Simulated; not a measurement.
# Lattice dynamics of EuSe (Fm-3m)

Aim: the vibrations of EuSe (Fm-3m), their spectra, and whether the structure is stable.

Calculated with an electronic-structure code; DFT PBEsol+U, scalar-relativistic, plane waves, PAW.

### 1. The structure

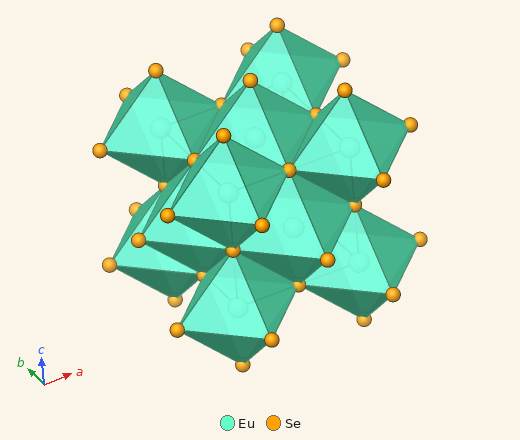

The cell as given, from a free direction (europium green, selenium orange). This picture shows the conventional cell, with its axes. Some periodic images of atoms are drawn too.

### 2. A magnetic order at the starting cell, 2 atoms

Phonons depend on the magnetic state, so simple orders are compared first, at the starting cell. This run starts ferromagnetic.

File input.yaml:

```yaml
crystal:
  lattice:
    - [0.0, 3.0955, 3.0955]
    - [3.0955, 0.0, 3.0955]
    - [3.0955, 3.0955, 0.0]
  atoms:
    - { symbol: Eu, position: [0.0, 0.0, 0.0], spin: 7.0 }
    - { symbol: Se, position: [0.5, 0.5, 0.5] }
kpoints:
  mp_grid: { grid: [8, 8, 8] }
hamiltonian:
  xc: pbesol
  hubbard: { sites: [{ species: Eu, l: f, u_eff: 6.0 }] }
scf:
  occupations: { method: gaussian, width: 0.05 }
  max_iter: 100
output:
  forces: true
  stress: true
  eigenvalues: true
  populations: true
magnetization:
  spin_polarized: true
```

Run with:

```console
$ dft run input.yaml --threads 4 --pin off --max-ram 14336MiB --backend cpu --events-out ev --progress --plain --runs-dir out
```

Numbers of over 12 decimals in the logs are rounded to 6 here.

Log:

```text
Eu: projections on atomic orbitals take those of the free atom [Kr 4d10] 4f7 5s2 5p6 5d0 6s2, of charge +0.00 (hamiltonian.pseudopotentials.projection_atoms); the dataset's partial waves leave at most 1.0e-3 of an orbital's norm unspanned inside its sphere
[...]
k-point 28 ↓: bands = [... 13 lower, 12.8387, 12.8387, 14.3922, 15.0719, 16.0865, 18.1363, 18.1363, 18.2904, ... 6 higher]
Occupation matrices written to <dir>
--- Löwdin populations: 2 sites ---
  site symbol       q [e]    m [muB]
     0     Eu     16.6959     7.0831
     1     Se     16.2753    -0.0886
  spilling = 0.000872 (of n_electrons = 33.000000)
[key lines of the parts left out:]
SCF converged after 12 iterations (8 of them in the search for the orbital order of the open f shells)
Magnetization: 7.0000 μB (20.0000 up, 13.0000 down)
Free energy (F): -14092.479240 eV
Fermi energy:    9.479513 eV
P = ⅓ Tr σ = -1.8244 GPa (-18.244 kbar)
```

Run time: 4.5 s. Hardware: 4 threads of Arm Neoverse V2, shared host; peak memory 0.45 GiB.

This step gave:

- magnetization: 7 μB
- absolute magnetization: 7.136 μB
- site moments: 6.890, -0.06566 μB
- pressure: -1.824 GPa
- gap on the k-mesh: 0.6793 eV
- volume per atom: 29.66 Å³
- gap by spin: 0.6793, 2.033 eV
- direct gap on mesh: 1.215 eV

At this level the gap is 0.68 eV on the k-mesh of the self-consistent run, which can miss the band edges. The cell carries a net spin moment of 7.00 μB and an absolute one of 7.14 μB.

### 3. A magnetic order at the starting cell, 4 atoms

Phonons depend on the magnetic state, so simple orders are compared first, at the starting cell. This run starts antiferromagnetic, q = (0.5, 0.5, 0.5).

System of this step: EuSe (Fm-3m). It takes space group Fm-3m (No. 225, cubic). Conventional cell: a = 6.191 Å, b = 6.191 Å, c = 6.191 Å, α = 90.00°, β = 90.00°, γ = 90.00°. Nearest to Eu lie 6 Se at 3.10 Å. Se has 6 Eu at 3.10 Å nearest. Farther neighbours and most contacts between anions are not listed.

input.yaml, the sections that differ from step 2:

```yaml
crystal:
  lattice:
    - [3.0955, 0.0, -3.0955]
    - [3.0955, -3.0955, 0.0]
    - [-3.0955, -3.0955, -6.191]
  atoms:
    - { symbol: Eu, position: [0.0, 0.5, 0.5], spin: -7.0 }
    - { symbol: Eu, position: [0.0, 0.0, 0.0], spin: 7.0 }
    - { symbol: Se, position: [0.5, 0.25, 0.75] }
    - { symbol: Se, position: [0.5, 0.75, 0.25] }
kpoints:
  mp_grid: { grid: [9, 9, 9] }
# hamiltonian, scf, output, magnetization: as in step 2
```

Log:

```text
[...]
Crystal: 4 atoms, lattice volume = 118.646 Å³
Basis set: ecut = 420 eV, 2381 PW (Γ), exchange–correlation on 60×60×108 points (8 copies of the dense FFT grid, shifted against one another)
Bands: 49, of which v1, the nominal top of the filled ones, is band 33 counted from 1 (32 counted from 0)
Symmetry: 12 space group operations
[...]
k-point 84 ↓: bands = [... 29 lower, 7.9080, 7.9459, 7.9911, 7.9989, 12.2541, 12.4325, 13.0329, 13.6894, ... 12 higher]
Occupation matrices written to <dir>
--- Löwdin populations: 4 sites ---
  site symbol       q [e]    m [muB]
     0     Eu     16.6946    -7.0733
     1     Eu     16.6946     7.0733
     2     Se     16.2761    -0.0000
     3     Se     16.2761    -0.0000
  spilling = 0.000886 (of n_electrons = 66.000000)
[key lines of the parts left out:]
SCF converged after 12 iterations (8 of them in the search for the orbital order of the open f shells)
Magnetization: 0.0000 μB (33.0000 up, 33.0000 down)
Free energy (F): -28184.956665 eV
Fermi energy:    9.464721 eV
P = ⅓ Tr σ = -1.7697 GPa (-17.697 kbar)
```

It took 43 s on 4 threads; peak memory 1.2 GiB; 2.6 min of CPU time.

At this level the gap is 1.26 eV on the k-mesh of the self-consistent run, which can miss the band edges. The cell carries a net spin moment of 0.00 μB and an absolute one of 14.22 μB, so the moments cancel.

### 4. A magnetic order at the starting cell, 4 atoms (run 2)

Phonons depend on the magnetic state, so simple orders are compared first, at the starting cell. This run starts antiferromagnetic, q = (0.5, 0.5, 0).

input.yaml, the sections that differ from step 3:

```yaml
crystal:
  lattice:
    - [3.0955, -3.0955, 0.0]
    - [-3.0955, -3.0955, 0.0]
    - [0.0, 0.0, -6.191]
  atoms:
    - { symbol: Eu, position: [0.5, 0.5, 0.5], spin: -7.0 }
    - { symbol: Eu, position: [0.0, 0.0, 0.0], spin: 7.0 }
    - { symbol: Se, position: [0.5, 0.5, 0.0] }
    - { symbol: Se, position: [0.0, 0.0, 0.5] }
kpoints:
  mp_grid: { grid: [6, 6, 6] }
# hamiltonian, scf, output, magnetization: as in step 3
```

Log:

```text
[...]
Crystal: 4 atoms, lattice volume = 118.646 Å³
Basis set: ecut = 420 eV, 2373 PW (Γ), exchange–correlation on 60×60×90 points (8 copies of the dense FFT grid, shifted against one another)
Bands: 49, of which v1, the nominal top of the filled ones, is band 33 counted from 1 (32 counted from 0)
Symmetry: 16 space group operations
[...]
k-point 39 ↓: bands = [... 29 lower, 7.9317, 7.9317, 7.9344, 8.1236, 12.3172, 12.3172, 12.9518, 12.9518, ... 12 higher]
Occupation matrices written to <dir>
--- Löwdin populations: 4 sites ---
  site symbol       q [e]    m [muB]
     0     Eu     16.6942    -7.0489
     1     Eu     16.6942     7.0489
     2     Se     16.2768    -0.0303
     3     Se     16.2768     0.0303
  spilling = 0.000879 (of n_electrons = 66.000000)
[key lines of the parts left out:]
SCF converged after 12 iterations (7 of them in the search for the orbital order of the open f shells)
Magnetization: 0.0000 μB (33.0000 up, 33.0000 down)
Free energy (F): -28184.947520 eV
Fermi energy:    9.465901 eV
P = ⅓ Tr σ = -1.7508 GPa (-17.508 kbar)
```

Run time: 19 s. Hardware: 4 threads; peak memory 0.74 GiB; 74 s of CPU time.

The cell carries a net spin moment of 0.00 μB and an absolute one of 14.13 μB, so the moments cancel.

### 5. The orders compared

An antiferromagnetic start is carried into the relaxation if it ends more than 3 meV per atom below the ferromagnetic start.

Numbers from this step:

| Item | Value |
| --- | --- |
| start carried on | ferromagnetic |

Orders, by row:

```tsv
starting order	atoms	energy from the first start (meV/atom)	largest moment (μB)	gap on mesh (eV)	net moment of the cell (μB)	order kept
ferromagnetic	2	0	6.89	0.68	7	yes
antiferromagnetic, q = (0.5, 0.5, 0.5)	4	0.5	6.9	1.26	0	yes
antiferromagnetic, q = (0.5, 0.5, 0)	4	2.7	6.89	1.14	0	yes
```

The start carried on is the ferromagnetic one.

### 6. Relaxation, k-mesh 6×6×6

Harmonic phonons are second derivatives at a point where the forces vanish, and they are wanted at zero stress, so atoms and cell are relaxed first.

System of this step: EuSe (Fm-3m). The structure is cubic, space group Fm-3m (No. 225). The conventional cell has a = 6.191 Å, b = 6.191 Å, c = 6.191 Å, α = 90.00°, β = 90.00°, γ = 90.00°. Nearest to Eu lie 6 Se at 3.10 Å. Nearest to Se lie 6 Eu at 3.10 Å. Farther neighbours and most contacts between anions are not listed.

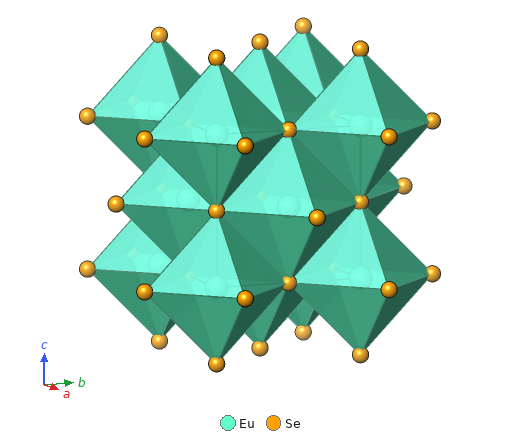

The cell of this step (europium green, selenium orange). Some periodic images of atoms are drawn too.

input.yaml, the sections that differ from step 4:

```yaml
crystal:
  lattice:
    - [0.0, 3.0955, 3.0955]
    - [3.0955, 0.0, 3.0955]
    - [3.0955, 3.0955, 0.0]
  atoms:
    - { symbol: Eu, position: [0.0, 0.0, 0.0], spin: 7.58 }
    - { symbol: Se, position: [0.5, 0.5, 0.5] }
scf:
  occupations: { method: gaussian, width: 0.02 }
relax:
  adjacent_minimum: "off"
  f_tol: 0.005
  max_steps: 80
  cell: { stress_tol: 0.05 }
# kpoints, hamiltonian, output, magnetization: as in step 4
```

Log:

```text
Warning: this run starts from the given moments with a Hubbard term on the open 4f shell of Eu (site 0, from 0). Moments do not say which orbitals of that shell are filled, and this run does not search for that, so it can stay in a state far above the lowest one. Run a single point of this input first, which does where it tells open_shell_order_search, and continue from it (checkpoint.read)
[...]
Crystal: 2 atoms, lattice volume = 59.323 Å³
Basis set: ecut = 420 eV, 1211 PW (Γ), exchange–correlation on 60×60×60 points (8 copies of the dense FFT grid, shifted against one another)
Bands: 25, of which v1, the nominal top of the filled ones, is band 17 counted from 1 (16 counted from 0)
Symmetry: 48 space group operations
[...]
k-points: 16 of 216
[...]
Starting moments: Σ|m| = 7.58 μB on 1 of 2 sites
[...]
SCF iter   1: F=—  HF=-14090.671444 eV  |F-HF|=—  |Δ(HF+E_count)|=         —  Δρ=2.54e-1 (↑2.54e-1 ↓1.89e-1)  dr2=2.69e0  dr2_m=2.66e1  M=7.000 μB ∫|m|=7.322 μB  β_m=1.00  ethr=3.10e-3  ⟨swp⟩=6.0  Hψ=3078  notcnv=0
[...]
SCF iter   5: F=—  HF=-14091.327204 eV  |F-HF|=—  |Δ(HF+E_count)|=    1.37e0  Δρ=4.63e-3 (↑3.68e-3 ↓4.63e-3)  dr2=4.10e-4  dr2_m=9.24e-3  M=7.000 μB ∫|m|=7.144 μB  β_m=0.30  ethr=2.13e-5  ⟨swp⟩=4.0  Hψ=1791  notcnv=0  defer=57
[...]
spin-set hold released at iteration 5 (site moments contracting): the magnetisation degrees of freedom join the quasi-Newton model from the next iteration; the mixer history was flushed
SCF iter   6: F=—  HF=-14091.913874 eV  |F-HF|=—  |Δ(HF+E_count)|=   5.87e-1  Δρ=4.78e-3 (↑2.91e-3 ↓4.78e-3)  dr2=1.45e-3  dr2_m=7.87e-3  M=7.000 μB ∫|m|=7.142 μB  β_m=0.65  ethr=1.24e-6  ⟨swp⟩=3.7  Hψ=1865  notcnv=0  defer=57
[...]
SCF iter  12: F=-14092.477788 eV  HF=-14092.477788 eV  |F-HF|=2.18e-9  |Δ(HF+E_count)|=   9.19e-8  Δρ=2.15e-6 (↑2.15e-6 ↓1.99e-6)  dr2=6.19e-10  dr2_m=1.94e-9  M=7.000 μB ∫|m|=7.139 μB  ethr=1.39e-10  ⟨swp⟩=5.3  Hψ=3037  notcnv=0
SCF 1 converged in 12 iterations: F = -14092.477788 eV  dr2 = 6.19e-10
[...]
relax step   1: F+E_penalty+E_count = -14092.47778816 eV  Δ(F+E_penalty+E_count) = +0.000e0 eV  max|allowed force component| = 6.574e-30 eV/Å  Δτ_max = 0.0000 Å  P = -1.802 GPa  Ω = 59.323 Å³  (12 SCF iters, dr2 threshold 1.00e-7 eV, accepted)
Crystal: 2 atoms, lattice volume = 56.313 Å³
Basis set: ecut = 420 eV, 1067 PW (Γ), exchange–correlation on 60×60×60 points (8 copies of the dense FFT grid, shifted against one another)
[...]
Starting moments: Σ|m| = 7.58 μB on 1 of 2 sites; this step starts from the density that it was given
[...]
SCF iter   7: F=-14092.492111 eV  HF=-14092.492111 eV  |F-HF|=6.73e-9  |Δ(HF+E_count)|=   8.27e-8  Δρ=5.04e-6 (↑5.04e-6 ↓3.17e-6)  dr2=6.62e-9  dr2_m=7.28e-9  M=7.000 μB ∫|m|=7.140 μB  ethr=2.89e-10  ⟨swp⟩=5.0  Hψ=2776  notcnv=0
SCF 2 converged in 7 iterations: F = -14092.492111 eV  dr2 = 6.62e-9
relax step   2: F+E_penalty+E_count = -14092.49211068 eV  Δ(F+E_penalty+E_count) = -1.432e-2 eV  max|allowed force component| = 6.574e-31 eV/Å  Δτ_max = 0.0000 Å  P = +0.530 GPa  Ω = 56.313 Å³  energy of the carried Pulay correction = +1.354e-3 eV  (7 SCF iters, dr2 threshold 2.00e-7 eV, accepted)
Crystal: 2 atoms, lattice volume = 56.970 Å³
Basis set: ecut = 420 eV, 1139 PW (Γ), exchange–correlation on 60×60×60 points (8 copies of the dense FFT grid, shifted against one another)
[...]
SCF iter   6: F=-14092.492806 eV  HF=-14092.492806 eV  |F-HF|=7.84e-10  |Δ(HF+E_count)|=   7.78e-8  Δρ=3.42e-6 (↑2.92e-6 ↓3.42e-6)  dr2=5.41e-9  dr2_m=4.36e-9  M=7.000 μB ∫|m|=7.140 μB  ethr=4.42e-10  ⟨swp⟩=5.3  Hψ=3211  notcnv=0
SCF 3 converged in 6 iterations: F = -14092.492806 eV  dr2 = 5.41e-9
relax step   3: F+E_penalty+E_count = -14092.49280643 eV  Δ(F+E_penalty+E_count) = -6.958e-4 eV  max|allowed force component| = 6.245e-31 eV/Å  Δτ_max = 0.0000 Å  P = -0.035 GPa  Ω = 56.970 Å³  energy of the carried Pulay correction = +1.048e-3 eV  (6 SCF iters, dr2 threshold 2.00e-7 eV, accepted)
[...]
SCF iter   6: F=-14092.491764 eV  HF=-14092.491764 eV  |F-HF|=1.46e-11  |Δ(HF+E_count)|=  5.38e-10  Δρ=2.40e-7 (↑2.40e-7 ↓2.13e-7)  dr2=1.30e-11  dr2_m=1.66e-11  M=7.000 μB ∫|m|=7.140 μB  ethr=1.00e-12  ⟨swp⟩=5.1  Hψ=4045  notcnv=0
SCF 4 converged in 6 iterations: F = -14092.491764 eV  dr2 = 1.30e-11
relax step   4: F+E_penalty+E_count = -14092.49176433 eV  Δ(F+E_penalty+E_count) = +1.042e-3 eV  max|allowed force component| = 3.369e-31 eV/Å  Δτ_max = 0.0000 Å  P = -0.040 GPa  Ω = 56.970 Å³  stress off target by 3.96e-2 GPa  SCF on the basis re-selected at this cell (its energy is not comparable with the rows above)  (6 SCF iters)
basis re-selected at this cell: Δ(F+E_penalty+E_count) = +1.042e-3 eV, ΔP = -0.005 GPa vs the last step (what re-selecting the basis moved, of the pressure what is left beyond the Pulay correction that the steps carried, after the strain that the cell walked since its last selection, with what the two solves' SCF thresholds leave and, on support functions, any second-order correction that the steps lacked; it is no m [...]
SCF converged after 6 iterations
Magnetization: 7.0000 μB (20.0000 up, 13.0000 down)
Absolute magnetization: 7.1353 μB (∫|ρ↑−ρ↓|, with the PAW one-centre terms)
[...]
Per-site moments (μB) at R_I (Å): [(6.877049, 1.259783), (-0.064986, 1.259783)]
Free energy (F): -14092.491764 eV
[...]
Internal energy: -14092.491764 eV  (E = F + TS)
E sigma→0 (E₀):  -14092.491764 eV
Fermi energy:    9.990418 eV
[...]
--- Stress (GPa, compression-positive) ---
       -0.039639      -0.000000      -0.000000
       -0.000000      -0.039639      -0.000000
       -0.000000      -0.000000      -0.039639
  P = ⅓ Tr σ = -0.0396 GPa (-0.396 kbar)
--- Band table (eV; the first three rows and the last of 32) ---
  k-point 0 ↑: bands = [... 13 lower, 8.3433, 8.5272, 8.5272, 8.5272, 9.7534, 9.7534, 9.7534, 11.6381, ... 4 higher]
  k-point 1 ↑: bands = [... 13 lower, 8.3629, 8.4914, 8.4914, 8.5285, 8.9942, 9.2324, 9.2324, 12.1046, ... 4 higher]
  k-point 2 ↑: bands = [... 13 lower, 8.3857, 8.4263, 8.4263, 8.5311, 8.5964, 8.6578, 8.6578, 12.7160, ... 4 higher]
  k-point 15 ↓: bands = [... 13 lower, 12.1063, 14.7794, 14.9386, 15.9379, 16.7649, 17.1192, 18.5391, 18.8411, ... 4 higher]
Occupation matrices written to <dir>
--- Relaxed structure (3 steps of the walk, 3 accepted, 1 SCFs on fresh bases) ---
  F+E_penalty+E_count = -14092.49176433 eV   max|allowed force component| = 3.369e-31 eV/Å   (the final SCF, on the basis selected at the relaxed cell)
  cell:  # Å, volume = 56.9698 Å³
    - [0, 3.054018, 3.054018]
    - [3.054018, 0, 3.054018]
    - [3.054018, 3.054018, 0]
  atoms:
    - { symbol: Eu, position: [0, 0, 0] }
    - { symbol: Se, position: [0.5, 0.5, 0.5] }
--- Löwdin populations: 2 sites ---
  site symbol       q [e]    m [muB]
     0     Eu     16.7407     7.0840
     1     Se     16.2317    -0.0897
  spilling = 0.000835 (of n_electrons = 33.000000)
```

Wall time 4.5 s (4 threads); peak memory 0.41 GiB; 15 s of CPU time.

Relaxation path:

```tsv
step	energy less that of the first step (eV)	largest force component (eV/Å)	pressure (GPa)	volume (Å³)
1	0.0000	0.0000	-1.80	59.32
2	-0.0143	0.0000	0.53	56.31
3	-0.0150	0.0000	-0.04	56.97
4*	-0.0140	0.0000	-0.04	56.97
```

Relaxation steps marked * repeat the geometry before them on a plane-wave basis chosen anew for their cell, so energy and pressure can jump there.

Forces are held to the 48 operations that the run works with; a distortion that breaks them can't arise in this run.

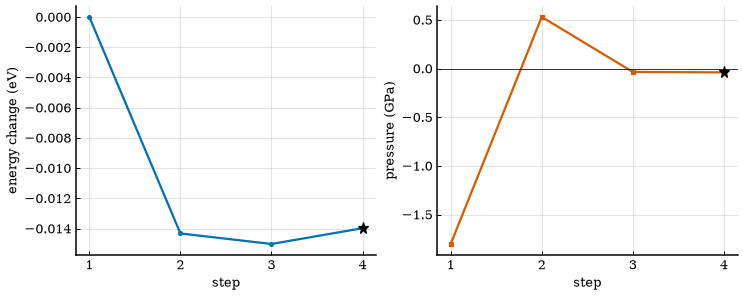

Energy and pressure along the relaxation. Stars mark steps on a basis chosen anew.

```tsv
conventional cell, symmetrised	before	after	change
a (Å)	6.191	6.108	-1.3 %
b (Å)	6.191	6.108	-1.3 %
c (Å)	6.191	6.108	-1.3 %
volume (Å³/atom)	29.66	28.48	-4.0 %
```

Final coordinates:

```xyz
2
Lattice="0.0000 3.0540 3.0540 3.0540 0.0000 3.0540 3.0540 3.0540 0.0000" Properties=species:S:1:pos:R:3 pbc="T T T"
Eu    0.0000    0.0000    0.0000
Se    3.0540    3.0540    3.0540
```

This step gave:

```yaml
magnetization: 7.000 μB
absolute_magnetization: 7.135 μB
site_moments: 6.877, -0.06499 μB
pressure: -0.03964 GPa
gap_on_the_k_mesh: 0.4740 eV
volume_per_atom: 28.48 Å³
gap_by_spin: 0.4740, 1.927 eV
direct_gap_on_mesh: 1.018 eV
```

In this step the volume went from 29.66 to 28.48 Å³/atom.

### 7. Bringing the structure to rest, k-mesh 8×8×8

The relaxation is repeated from its end, on the mesh and smearing that suit the cell and gap now reached.

input.yaml, the sections that differ from step 6:

```yaml
crystal:
  lattice:
    - [0.0, 3.0540182357, 3.0540182357]
    - [3.0540182357, 0.0, 3.0540182357]
    - [3.0540182357, 3.0540182357, 0.0]
  atoms:
    - { symbol: Eu, position: [0.0, 0.0, 0.0], spin: 7.56 }
    - { symbol: Se, position: [0.5, 0.5, 0.5] }
kpoints:
  mp_grid: { grid: [8, 8, 8] }
output:
  forces: true
  stress: true
  eigenvalues: true
  populations: true
  write_density: true
  write_potential: true
  elf: true
  volumetric_format: npy
# hamiltonian, scf, magnetization, relax: as in step 6
```

Log:

```text
[...]
Crystal: 2 atoms, lattice volume = 56.970 Å³
Basis set: ecut = 420 eV, 1139 PW (Γ), exchange–correlation on 60×60×60 points (8 copies of the dense FFT grid, shifted against one another)
Bands: 25, of which v1, the nominal top of the filled ones, is band 17 counted from 1 (16 counted from 0)
Symmetry: 48 space group operations
[...]
cell:  # Å, volume = 56.8547 Å³
    - [0, 3.051959, 3.051959]
    - [3.051959, 0, 3.051959]
    - [3.051959, 3.051959, 0]
  atoms:
    - { symbol: Eu, position: [0, 0, 0] }
    - { symbol: Se, position: [0.500000, 0.500000, 0.500000] }
--- Löwdin populations: 2 sites ---
  site symbol       q [e]    m [muB]
     0     Eu     16.7446     7.0854
     1     Se     16.2280    -0.0912
  spilling = 0.000832 (of n_electrons = 33.000000)
[key lines of the parts left out:]
SCF converged after 5 iterations
Magnetization: 7.0000 μB (20.0000 up, 13.0000 down)
Free energy (F): -14092.493637 eV
Fermi energy:    10.014977 eV
P = ⅓ Tr σ = 0.0240 GPa (0.240 kbar)
```

Run time: 5.7 s. Hardware: 4 threads; peak memory 0.46 GiB.

Little changed from the start: no atom moved by 0.005 Å and no cell edge by 0.1 %.

Numbers from this step:

| Property | Result |
| --- | --- |
| magnetization | 7 μB |
| absolute magnetization | 7.137 μB |
| site moments | 6.876, -0.06594 μB |
| pressure | 0.02400 GPa |
| gap on the k-mesh | 0.4643 eV |
| volume per atom | 28.43 Å³ |
| gap by spin | 0.4643, 1.924 eV |
| direct gap on mesh | 1.009 eV |

In this step the volume went from 28.48 to 28.43 Å³/atom.

(Continued in part 2 of 3.)

[Logs are printed without paths, hosts, clocks, repeated set-up lines and the standing remarks that a program may print on its own settings, such as how far it seeks lower states.]

[Hosts, paths, dates, database ids (printed as entryN), source tags and the programs' standing remarks are cut or masked in the printed files.]
